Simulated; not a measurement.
Consider K₂TlHgCl₆.

Space group Fm-3m. It comes out metallic: the primitive cell's electron count is odd and spin wasn't tried, so the real compound may order its spins or charges. The cell comes from a database of computed structures, not from a measurement.

Input file:

```
crystal:
  lattice:
    - [0.0, 5.437209, 5.437209]
    - [5.437209, 0.0, 5.437209]
    - [5.437209, 5.437209, 0.0]
  atoms:
    - { symbol: K, position: [0.75, 0.75, 0.75] }
    - { symbol: K, position: [0.25, 0.25, 0.25] }
    - { symbol: Tl, position: [0.0, 0.0, 0.0] }
    - { symbol: Hg, position: [0.5, 0.5, 0.5] }
    - { symbol: Cl, position: [0.746179, 0.253821, 0.253821] }
    - { symbol: Cl, position: [0.253821, 0.253821, 0.746179] }
    - { symbol: Cl, position: [0.253821, 0.746179, 0.746179] }
    - { symbol: Cl, position: [0.253821, 0.746179, 0.253821] }
    - { symbol: Cl, position: [0.746179, 0.253821, 0.746179] }
    - { symbol: Cl, position: [0.746179, 0.746179, 0.253821] }
basis:
  ecutwfc: 500
  fft_grid_basis: typed
kpoints:
  mp_grid: { grid: [4, 4, 4] }
hamiltonian:
  xc: r2scan
  pseudopotentials: { kind: paw }
scf:
  occupations: { method: gaussian, width: 0.05 }
output:
  forces: true
  stress: true
  eigenvalues: true
  bader: true
  write_density: true
  volumetric_format: npy
  elf: true
```

Run with:

```sh
dft run input.yaml --threads 2 --pin off --max-ram 4096MiB --backend cpu --events-out ev --progress --plain --runs-dir out
```

The picture shows the conventional cell (a = 10.87 Å, b = 10.87 Å, c = 10.87 Å, α = 90.00°, β = 90.00°, γ = 90.00°).

Method: DFT r2SCAN, scalar-relativistic, plane waves, PAW.

> How does the converged density differ from a superposition of free atoms?

Cl–Hg (2.68 Å): Δρ is +0.008 e/Å³ at the midpoint, so little or no bond charge builds up halfway. Cl–Tl (2.76 Å): Δρ is +0.015 e/Å³ at the midpoint, so little or no bond charge builds up halfway. Over the whole cell, outside the masked cores, the largest gain lies at the edge of the masked core of Cl, and the largest loss, 0.07 e/Å³, lies 1.1 Å from a mercury nucleus. In all about 0.21 e an atom is rearranged against the free atoms. Bader charges: K +0.93, Tl +1.05, Hg +0.91 and Cl −0.64 e.

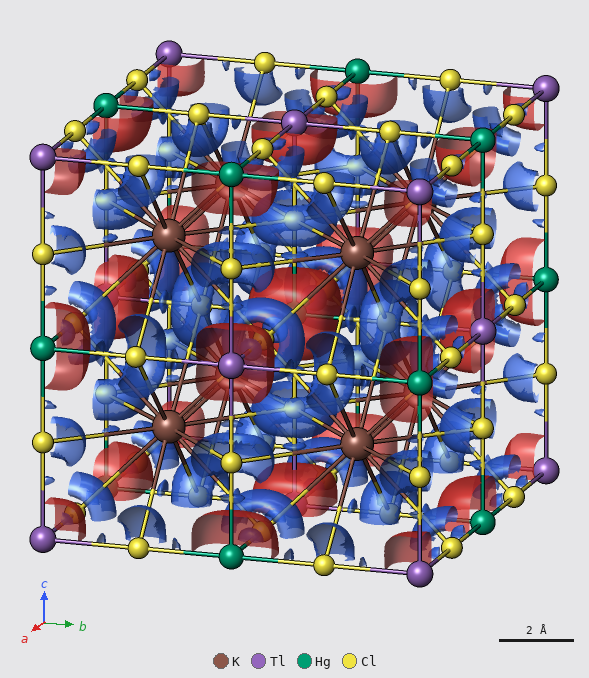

Computed deformation density: blue surfaces at +0.03 and red ones at −0.03 e/Å³, in the conventional cell seen slightly off an axis (the regions close to the nuclei are left out).

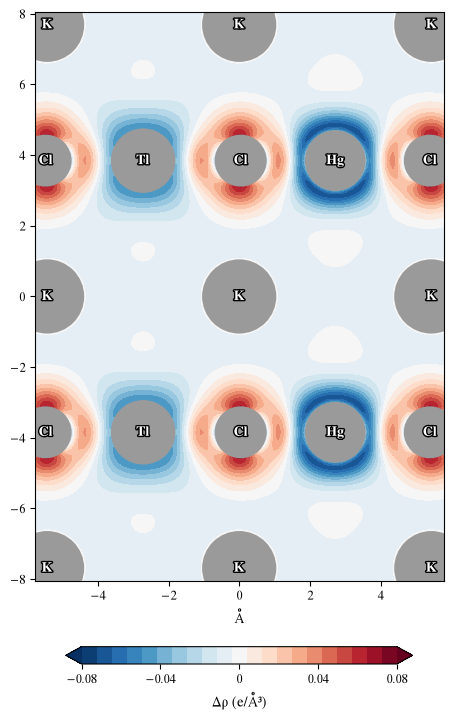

Computed deformation density: a map on the (110) plane of the conventional cell, with grey discs over the atomic cores.

Cores are masked to 1.0 Å (K), 0.9 Å (Tl), 0.9 Å (Hg) and 0.7 Å (Cl).

In a PAW calculation such maps are meaningful between the atoms, not at the nuclei.

Run time: the run behind this (10 atoms in its input) took 67 s on 2 threads of Arm Neoverse N1, with a peak memory of 1.6 GiB. The host was shared, so the time is rough. The program was a development build.
